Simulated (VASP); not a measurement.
# The band structure of GeI₂, by element

GeI₂ in the trigonal space group P3̄m1; a = 4.130 Å and c = 6.790 Å. Calculated in VASP with the PBEsol functional (12 × 12 × 6 k-points). The size of the dots shows how much of each state lies on each element, as shares of the weight projected on atoms.

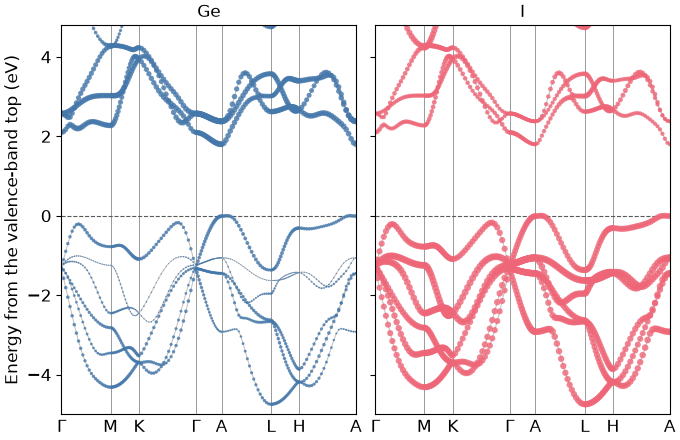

At the valence-band top, between A and H (about 9 % of the way from A), 71 % of the weight lies on I and 29 % on Ge. At the conduction-band bottom, at A, 67 % of the weight lies on Ge and 33 % on I. On the lines shown, the highest filled state is between A and H (about 9 % of the way from A), the lowest empty one at A. The gap between them is 1.80 eV and indirect; the smallest vertical gap is 1.81 eV, at A. Another maximum, between A and L (about 13 % of the way from A), lies only 1 meV lower. Gaps from PBEsol tend to fall short of measured ones, often by a third or more. No spin–orbit coupling is included, which for I changes the bands noticeably.

The run (VASP, SCF and bands, PBEsol, GeI2, 3 atoms, k-mesh 12×12×6, cutoff 410 eV) took 55 s on 4 MPI ranks of Intel Xeon 6975P-C (Granite Rapids), shared host.
